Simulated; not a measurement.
# The refractive index n and extinction coefficient k of ZnS

Wurtzite-2H (ZnS) in the hexagonal space group P6₃mc, with a = 3.811 Å and c = 6.234 Å. The program computed the response with PBEsol and spin–orbit coupling, for independent particles, on a mesh of 12 × 12 × 6 k-points with the bands interpolated in between, with Gaussian lines of 0.17 eV full width. The curves follow from the dielectric function for the field along the optic axis.

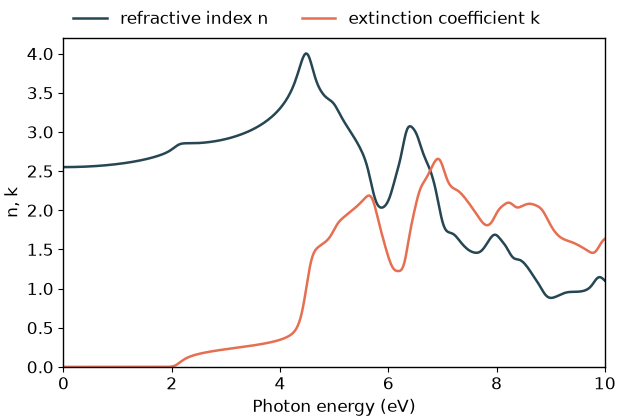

Far below the gap n is 2.55, and at 1 eV it has grown to 2.59. The smallest vertical gap is 2.09 eV. n is largest at 4.5 eV, with 4.00. k, which sets how fast the wave dies away, is largest at 6.9 eV (2.66).

Excitons are missing, so measured absorption is stronger near its onset. Local fields are left out too. Since PBEsol tends to underestimate gaps, a measured spectrum probably starts at higher energy, and what the run absorbs below the true gap is an error of the functional.

Run time: 5.7 min on 4 threads of Arm Neoverse V2, shared host (SCF, optical response and bands, PBEsol, spin-orbit, ZnS, 4 atoms, k-mesh 7×7×4, cutoff 420 eV, dense mesh 12×12×6).
